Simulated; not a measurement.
**Phonon-limited resistivity of Al2Cu (I4/mcm)**

Question: is the lattice of Al2Cu (I4/mcm) stable, and if so, what are its coupling constant and resistivity?

Program: an electronic-structure code. Level of theory: DFT PBE, scalar-relativistic, plane waves, PAW; PAW set soft_1. Results are calculated unless marked as measured.

**1. The structure**

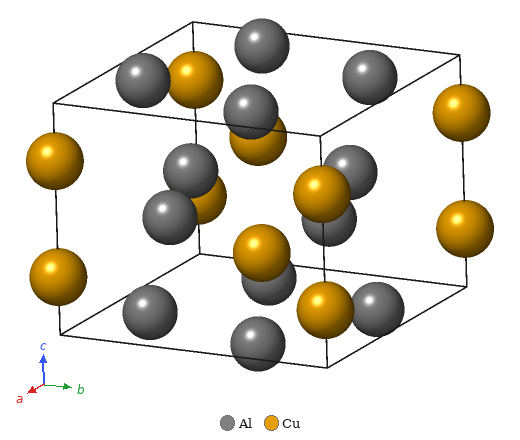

The cell as given, slightly off an axis (aluminium grey, copper orange). This picture shows the conventional cell, with its axes. Some periodic images of atoms are drawn too.

**2. Relaxing cell and atoms**

The structure is brought to rest under this functional.

File input.yaml:

```yaml
crystal:
  lattice:
    - [-3.0335, 3.0335, 2.4385]
    - [3.0335, -3.0335, 2.4385]
    - [3.0335, 3.0335, -2.4385]
  atoms:
    - { symbol: Al, position: [0.6581, 0.1581, 0.8162] }
    - { symbol: Al, position: [0.1581, 0.3419, 0.5] }
    - { symbol: Al, position: [0.3419, 0.8419, 0.1838] }
    - { symbol: Al, position: [0.8419, 0.6581, 0.5] }
    - { symbol: Cu, position: [0.25, 0.25, 0.0] }
    - { symbol: Cu, position: [0.75, 0.75, 0.0] }
kpoints:
  mp_grid: { grid: [6, 6, 6] }
hamiltonian:
  xc: pbe
  pseudopotentials: { kind: paw, paw: { folder: soft_1 } }
scf:
  occupations: { method: gaussian, width: 0.1 }
output:
  forces: true
  stress: true
  eigenvalues: true
relax:
  adjacent_minimum: "off"
  f_tol: 0.005
  max_steps: 80
  cell: { stress_tol: 0.05 }
```

Command:

```sh
$ dft run input.yaml --threads 16 --pin off --max-ram 92160MiB --backend cuda --events-out ev --progress --plain --runs-dir out --max-vram 78GiB
```

Numbers of over 12 decimals in the logs are rounded to 6 here.

Output:

```text
Engine: dft, aarch64-unknown-linux-gnu
Pseudopotentials: kind: paw
Pseudopotential: Al, paw, valence charge 3, recommended cutoff 420 eV (normal), soft_1/Al.paw
Pseudopotential: Cu, paw, valence charge 19, recommended cutoff 420 eV (normal), soft_1/Cu.paw
Functional definition: PBE
  parameter kappa = 0.804
  parameter beta = 0.066725
  exchange = pbe_x(kappa = kappa, mu = beta*pi^2/3)
  correlation = pbe_c(beta = beta)
[...]
Crystal: 6 atoms, lattice volume = 89.758 Å³
Basis set: ecut = 420 eV, 1729 PW (Γ), exchange–correlation on 72×72×72 points (8 copies of the dense FFT grid, shifted against one another)
Bands: 31, of which v1, the nominal top of the filled ones, is band 25 counted from 1 (24 counted from 0)
Symmetry: 16 space group operations
Space group: I4/mcm (ITA 140), of the structure as read, at distance tolerance 4.5e-5 Å
k-points: 30 of 216
Non-local potential: Al, projectors of the file, l = 0: 2, l = 1: 2, l = 2: 1
Non-local potential: Cu, projectors of the file, l = 0: 3, l = 1: 2, l = 2: 3, l = 3: 1
PAW form: soft (Blöchl's): semilocal exchange-correlation on the pseudo side does not see the compensation charge
PAW one-centre angular grid: Al, 110 points (default); XC on 64 Gauss nodes
PAW one-centre angular grid: Cu, 590 points (default); XC on 64 Gauss nodes
Initial density: superposition of atomic densities (chi_scale 0.1, normalization cell, long waves kept (reshape's long-wave potential 0.00 eV rms))
Initial wavefunctions: pseudopotential atomic-orbital guess
[...]
Functional: x = pbe(κ = 0.804, μ = 0.219515), c = pbe(β = 0.066725)
SCF iter   1: F=—  HF=-15408.702019 eV  |F-HF|=—  |Δ(HF+E_count)|=         —  Δρ=3.53e-1  dr2=8.41e1  ethr=3.10e-3  ⟨swp⟩=8.3  Hψ=4636  notcnv=0
preconditioner: auto → Kerker (q_TF=auto, 2.475 Å⁻¹)  [metal: Δε(μ)=0.054 eV  Ē_g=5.894 eV  σ=0.100 eV  W_gap=0.30  n_scr=16 (ndim 8)  ℏωp=22.9 eV  f_vac=0.000  D(μ)=2.48/eV (n_scr^D=16)]
SCF iter   2: F=—  HF=-15402.861758 eV  |F-HF|=—  |Δ(HF+E_count)|=    5.84e0  Δρ=1.14e-1  dr2=1.13e1  ethr=3.10e-3  ⟨swp⟩=2.3  Hψ=2119  notcnv=0
[...]
SCF iter   9: F=-15401.409657 eV  HF=-15401.409657 eV  |F-HF|=6.05e-9  |Δ(HF+E_count)|=   7.62e-8  Δρ=2.44e-6  dr2=4.63e-9  ethr=2.00e-10  ⟨swp⟩=5.4  Hψ=4758  notcnv=0
SCF 1 converged in 9 iterations: F = -15401.409657 eV  dr2 = 4.63e-9
  greatest PAW one-centre occupation: 0.999 electrons in one spin orbital (limit 2), on the Cu atom at site 5 (counted from 0), in its partial waves of l = 0
relax step   1: F+E_penalty+E_count = -15401.40965686 eV  Δ(F+E_penalty+E_count) = +0.000e0 eV  max|allowed force component| = 1.481e-2 eV/Å  Δτ_max = 0.0000 Å  P = -0.371 GPa  Ω = 89.758 Å³  (9 SCF iters, dr2 threshold 1.00e-7 eV, accepted)
[...]
Crystal: 6 atoms, lattice volume = 89.433 Å³
Basis set: ecut = 420 eV, 1721 PW (Γ), exchange–correlation on 72×72×72 points (8 copies of the dense FFT grid, shifted against one another)
[...]
iter 1 solved again at ethr=3.64e-6 eV; its pass at ethr=3.10e-3 eV (dr2=1.82e-3 eV) is discarded
SCF iter   1: F=—  HF=-15401.417414 eV  |F-HF|=—  |Δ(HF+E_count)|=         —  Δρ=1.61e-3  dr2=1.83e-3  ethr=3.64e-6  ⟨swp⟩=1.0  Hψ=4781  notcnv=0
preconditioner: auto → none  [insulator: Δε(μ)=0.103 eV  Ē_g=7.113 eV  σ=0.100 eV  W_gap=0.52  n_scr=16 (ndim 8)  ℏωp=22.9 eV  f_vac=0.000  D(μ)=2.31/eV (n_scr^D=16)  ε∞_Penn≈11.4]
SCF iter   2: F=—  HF=-15401.417289 eV  |F-HF|=—  |Δ(HF+E_count)|=   1.25e-4  Δρ=3.92e-4  dr2=6.16e-5  ethr=3.64e-6  ⟨swp⟩=2.0  Hψ=1236  notcnv=0
[...]
SCF iter   6: F=-15401.417393 eV  HF=-15401.417393 eV  |F-HF|=1.91e-9  |Δ(HF+E_count)|=   2.51e-8  Δρ=2.19e-6  dr2=3.40e-9  ethr=3.70e-10  ⟨swp⟩=2.1  Hψ=3396  notcnv=0
SCF 2 converged in 6 iterations: F = -15401.417393 eV  dr2 = 3.40e-9
relax step   2: F+E_penalty+E_count = -15401.41739312 eV  Δ(F+E_penalty+E_count) = -7.736e-3 eV  max|allowed force component| = 2.571e-2 eV/Å  Δτ_max = 0.0023 Å  P = -0.021 GPa  Ω = 89.433 Å³  energy of the carried Pulay correction = +1.008e-4 eV  (6 SCF iters, dr2 threshold 6.00e-7 eV, accepted)
[...]
Crystal: 6 atoms, lattice volume = 89.423 Å³
[...]
iter 1 solved again at ethr=1.69e-7 eV; its pass at ethr=3.10e-3 eV (dr2=8.43e-5 eV) is discarded
[...]
SCF iter   6: F=-15401.418086 eV  HF=-15401.418086 eV  |F-HF|=1.27e-11  |Δ(HF+E_count)|=  2.80e-10  Δρ=2.20e-7  dr2=1.62e-11  ethr=2.60e-12  ⟨swp⟩=1.2  Hψ=3063  notcnv=0
SCF 3 converged in 6 iterations: F = -15401.418086 eV  dr2 = 1.62e-11
relax step   3: F+E_penalty+E_count = -15401.41808588 eV  Δ(F+E_penalty+E_count) = -6.928e-4 eV  max|allowed force component| = 5.492e-3 eV/Å  Δτ_max = 0.0048 Å  P = +0.008 GPa  Ω = 89.423 Å³  energy of the carried Pulay correction = +1.040e-4 eV  (6 SCF iters, dr2 threshold 1.62e-7 eV, accepted)
[...]
relax step   4: F+E_penalty+E_count = -15401.41810468 eV  Δ(F+E_penalty+E_count) = -1.880e-5 eV  max|allowed force component| = 1.955e-4 eV/Å  Δτ_max = 0.0012 Å  P = +0.001 GPa  Ω = 89.434 Å³  energy of the carried Pulay correction = +1.006e-4 eV  (6 SCF iters, dr2 threshold 1.88e-9 eV, accepted)
[...]
iter 1 solved again at ethr=2.33e-7 eV; its pass at ethr=3.10e-3 eV (dr2=1.16e-4 eV) is discarded
SCF iter   1: F=—  HF=-15401.417574 eV  |F-HF|=—  |Δ(HF+E_count)|=         —  Δρ=3.28e-4  dr2=2.01e-6  ethr=2.33e-7  ⟨swp⟩=2.9  Hψ=6461  notcnv=0
[...]
SCF iter   2: F=—  HF=-15401.417981 eV  |F-HF|=—  |Δ(HF+E_count)|=   4.07e-4  Δρ=1.64e-4  dr2=5.07e-7  ethr=4.02e-9  ⟨swp⟩=1.3  Hψ=970  notcnv=0
SCF iter   3: F=—  HF=-15401.418037 eV  |F-HF|=—  |Δ(HF+E_count)|=   5.61e-5  Δρ=8.18e-6  dr2=3.22e-8  ethr=1.01e-9  ⟨swp⟩=1.2  Hψ=955  notcnv=0
SCF iter   4: F=—  HF=-15401.418037 eV  |F-HF|=—  |Δ(HF+E_count)|=   5.06e-9  Δρ=4.47e-7  dr2=8.47e-11  ethr=6.43e-11  ⟨swp⟩=2.0  Hψ=1289  notcnv=0
[...]
iter 8 did not close the SCF: its close was put off for the readings that it lacked (scf_convergence_deferred on its scf_iter line)
SCF iter   8: F=-15401.418037 eV  HF=-15401.418037 eV  |F-HF|=3.64e-12  |Δ(HF+E_count)|=  5.46e-12  Δρ=8.99e-10  dr2=3.81e-16  ethr=1.00e-12  ⟨swp⟩=1.0  Hψ=930  notcnv=0
SCF iter   9: F=-15401.418037 eV  HF=-15401.418037 eV  |F-HF|=1.82e-12  |Δ(HF+E_count)|=    0.00e0  Δρ=1.58e-10  dr2=1.97e-17  ethr=1.00e-12  ⟨swp⟩=1.1  Hψ=2617  notcnv=0
SCF 5 converged in 9 iterations: F = -15401.418037 eV  dr2 = 1.97e-17
relax step   5: F+E_penalty+E_count = -15401.41803684 eV  Δ(F+E_penalty+E_count) = +6.784e-5 eV  max|allowed force component| = 2.113e-4 eV/Å  Δτ_max = 0.0000 Å  P = -0.001 GPa  Ω = 89.434 Å³  stress off target by 5.34e-3 GPa  SCF on the basis re-selected at this cell (its energy is not comparable with the rows above)  (9 SCF iters)
basis re-selected at this cell: Δ(F+E_penalty+E_count) = +6.784e-5 eV, ΔP = -0.001 GPa vs the last step (what re-selecting the basis moved, of the pressure what is left beyond the Pulay correction that the steps carried, after the strain that the cell walked since its last selection, with what the two solves' SCF thresholds leave and, on support functions, any second-order correction that the steps lacked; it is no m [...]
SCF converged after 9 iterations
Free energy (F): -15401.418037 eV
Harris-Foulkes:  -15401.418037 eV  (|F-HF|=1.82e-12)
Internal energy: -15401.407155 eV  (E = F + TS)
E sigma→0 (E₀):  -15401.412596 eV
Entropy (-TS):   -0.010882 eV (-1.814 meV/atom)
Fermi energy:    10.071310 eV
--- Per-component energies (eV) ---
  E_band       = -937.258240
  E_kinetic    = 615.924622
  E_local      = -13310.044178  (includes V_loc(G=0)·N_el)
  E_nonlocal   = 1805.780247
  E_hartree    = 5864.807310
  E_xc         = -290.859952
  E_vxc        = -297.735678  (∫ρ·V_xc dr)
  E_paw        = -5498.599375  (= ΣΔE_a)
  E_vpaw       = -1480.799882  (= ΣTr[D̂ρ^β])
  E_aug_tail   = 0.002010  (compensation charges beyond the density's cutoff)
  E_ewald      = -4588.417839
  E_smearing   = -0.010882  (= −TS)
  E_closure    = 0.000000  (closes the sum)
  Σ components = -15401.418037   (vs F -15401.418037, Δ=0.00e0)
--- Forces (eV/Å), atoms counted from 1 ---
  atom   1  Al     0.00021127     0.00021127     0.00000000
  atom   2  Al    -0.00021127     0.00021127     0.00000000
  atom   3  Al    -0.00021127    -0.00021127     0.00000000
  atom   4  Al     0.00021127    -0.00021127     0.00000000
  atom   5  Cu    -0.00000000     0.00000000     0.00000000
  atom   6  Cu    -0.00000000     0.00000000     0.00000000
  max |Σ_I F_I| component: 3.47e-18 eV/Å
--- Stress (GPa, compression-positive) ---
       -0.003943      -0.000000      -0.000000
       -0.000000      -0.003943       0.000000
        0.000000       0.000000       0.005342
  P = ⅓ Tr σ = -0.0008 GPa (-0.008 kbar)
--- Band table (eV; the first three rows and the last of 30) ---
  k-point 0: bands = [... 21 lower, 8.3631, 8.7594, 8.9871, 8.9871, 9.4099, 9.8637, 10.3270, 11.5881, ... 2 higher]
  k-point 1: bands = [... 21 lower, 8.2940, 8.3603, 8.9330, 9.1973, 9.4161, 11.0374, 11.3263, 12.2120, ... 2 higher]
  k-point 2: bands = [... 21 lower, 7.6758, 8.3632, 8.9953, 9.2684, 9.4276, 11.9476, 12.0037, 13.1240, ... 2 higher]
  k-point 29: bands = [... 21 lower, 7.0247, 7.0247, 8.4025, 12.7195, 13.1570, 13.1570, 13.5794, 14.1725, ... 2 higher]
--- Relaxed structure (4 steps of the walk, 4 accepted, 1 SCFs on fresh bases) ---
  F+E_penalty+E_count = -15401.41803684 eV   max|allowed force component| = 2.113e-4 eV/Å   (the final SCF, on the basis selected at the relaxed cell)
  cell:  # Å, volume = 89.4340 Å³
    - [-3.013309, 3.013309, 2.462380]
    - [3.013309, -3.013309, 2.462380]
    - [3.013309, 3.013309, -2.462380]
  atoms:
    - { symbol: Al, position: [0.659056, 0.159056, 0.818111] }
    - { symbol: Al, position: [0.159056, 0.340944, 0.5] }
    - { symbol: Al, position: [0.340944, 0.840944, 0.181889] }
    - { symbol: Al, position: [0.840944, 0.659056, 0.5] }
    - { symbol: Cu, position: [0.25, 0.25, 0] }
    - { symbol: Cu, position: [0.75, 0.75, 0] }
```

Run time: 4.6 s. Hardware: 1 × NVIDIA GB200 with 16 threads of Arm Neoverse V2, shared host; peak memory 1.1 GiB.

The steps of the relaxation:

```csv
step,energy less that of the first step (eV),largest force component (eV/Å),pressure (GPa),volume (Å³)
1,0.0000,0.0148,-0.37,89.76
2,-0.0077,0.0257,-0.02,89.43
3,-0.0084,0.0055,0.01,89.42
4,-0.0084,0.0002,0.00,89.43
5*,-0.0084,0.0002,0.00,89.43
```

Relaxation steps marked * repeat the geometry before them on a plane-wave basis chosen anew for their cell, so energy and pressure can jump there.

Forces are held to the 16 operations that the run works with; a distortion that breaks them can't arise in this run.

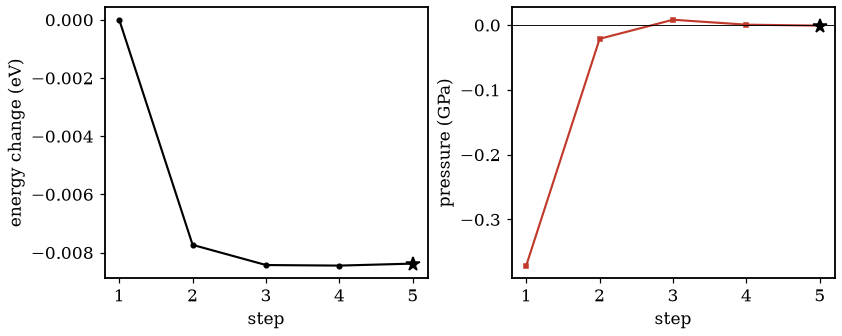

Energy and pressure along the relaxation. Stars mark steps on a basis chosen anew.

```csv
"conventional cell, symmetrised",before,after,change
a (Å),6.067,6.027,-0.7 %
b (Å),6.067,6.027,-0.7 %
c (Å),4.877,4.925,+1.0 %
volume (Å³/atom),14.96,14.91,-0.4 %
```

This step gave:

* pressure: -8.48e-4 GPa
* volume per atom: 14.91 Å³/atom
* metallic on mesh: yes
* gap on the k-mesh: 0 eV

The largest force is now 2.1e-4 eV/Å and the largest stress component 0.0053 GPa.

**3. Relaxing tightly for phonons**

Phonons are second derivatives about the minimum, so the remaining forces must be small: the thresholds are tightened.

File input.yaml:

```yaml
crystal:
  lattice:
    - [-3.0133091057, 3.0133091057, 2.4623799347]
    - [3.0133091057, -3.0133091057, 2.4623799347]
    - [3.0133091057, 3.0133091057, -2.4623799347]
  atoms:
    - { symbol: Al, position: [0.6590556641, 0.1590556641, 0.8181113281] }
    - { symbol: Al, position: [0.1590556641, 0.3409443359, 0.5] }
    - { symbol: Al, position: [0.3409443359, 0.8409443359, 0.1818886719] }
    - { symbol: Al, position: [0.8409443359, 0.6590556641, 0.5] }
    - { symbol: Cu, position: [0.25, 0.25, 0.0] }
    - { symbol: Cu, position: [0.75, 0.75, 0.0] }
kpoints:
  mp_grid: { grid: [8, 8, 8] }
hamiltonian:
  xc: pbe
  pseudopotentials: { kind: paw, paw: { folder: soft_1 } }
scf:
  occupations: { method: methfessel_paxton, width: 0.2 }
output:
  forces: true
  stress: true
  eigenvalues: true
relax:
  adjacent_minimum: "off"
  f_tol: 0.001
  max_steps: 60
  cell: { stress_tol: 0.01 }
```

Output:

```text
[the first part of the log is left out]
  E_closure    = -0.000000  (closes the sum)
  Σ components = -15401.336967   (vs F -15401.336967, Δ=0.00e0)
--- Forces (eV/Å), atoms counted from 1 ---
  atom   1  Al     0.00001016     0.00001016     0.00000000
  atom   2  Al    -0.00001016     0.00001016     0.00000000
  atom   3  Al    -0.00001016    -0.00001016     0.00000000
  atom   4  Al     0.00001016    -0.00001016     0.00000000
  atom   5  Cu     0.00000000    -0.00000000     0.00000000
[...]
--- Relaxed structure (6 steps of the walk, 5 accepted, 1 SCFs on fresh bases) ---
[...]
cell:  # Å, volume = 89.4091 Å³
    - [-3.041448, 3.041448, 2.416357]
    - [3.041448, -3.041448, 2.416357]
    - [3.041448, 3.041448, -2.416357]
  atoms:
    - { symbol: Al, position: [0.657572, 0.157572, 0.815145] }
    - { symbol: Al, position: [0.157572, 0.342428, 0.5] }
    - { symbol: Al, position: [0.342428, 0.842428, 0.184855] }
    - { symbol: Al, position: [0.842428, 0.657572, 0.5] }
    - { symbol: Cu, position: [0.25, 0.25, 0] }
    - { symbol: Cu, position: [0.750000, 0.750000, 0] }
[key lines of the parts left out:]
P = ⅓ Tr σ = 0.0028 GPa (0.028 kbar)
```

The job ended after 5.7 s (1 × NVIDIA GB200 with 16 threads; peak memory 1.1 GiB).

The steps of the relaxation:

```csv
step,energy less that of the first step (eV),largest force component (eV/Å),pressure (GPa),volume (Å³)
1,0.0000,0.0035,0.09,89.43
2,-0.0147,0.0379,-0.13,89.56
3,-0.0104,0.0101,0.42,89.09
4,-0.0202,0.0083,-0.05,89.46
5,-0.0204,0.0001,0.01,89.41
6,-0.0204,0.0000,0.00,89.41
7,-0.0205,0.0000,0.00,89.41
```

The log counts 1 steps on a newly chosen plane-wave basis, not all of them marked here; energy and pressure can jump at such steps. Relaxation step 3 was tried and not accepted.

```csv
"conventional cell, symmetrised",before,after,change
a (Å),6.027,6.083,+0.9 %
b (Å),6.027,6.083,+0.9 %
c (Å),4.925,4.833,-1.9 %
volume (Å³/atom),14.91,14.90,-0.0 %
```

The atoms that moved most (Å, as changes of fractional coordinates times the final cell):

```csv
atom,dx,dy,dz,length
Al1,-0.009,-0.009,0.000,0.013
Al3,0.009,0.009,0.000,0.013
Al2,0.009,-0.009,0.000,0.013
Al4,-0.009,0.009,0.000,0.013
```

Final coordinates:

```xyz
6
Lattice="-3.0414 3.0414 2.4164 3.0414 -3.0414 2.4164 3.0414 3.0414 -2.4164" Properties=species:S:1:pos:R:3 pbc="T T T"
Al    0.9585    3.9999    0.0000
Al    2.0830    0.9585    0.0000
Al    2.0830   -0.9585    2.4164
Al    0.9585    2.0830    2.4164
Cu    0.0000    0.0000    1.2082
Cu    0.0000    0.0000    3.6245
```

Numbers from this step:

```
pressure        : 0.002817 GPa
volume per atom : 14.90 Å³/atom
```

The largest force is now 1.0e-5 eV/Å and the largest stress component 0.0053 GPa, small enough for phonons.

[end of part 1 of 2]

[Logs are printed without paths, hosts, clocks, repeated set-up lines and the standing remarks that a program may print on its own settings, such as how far it seeks lower states.]

[Hosts, paths, dates, database ids (printed as entryN), source tags and the programs' standing remarks are cut or masked in the printed files.]
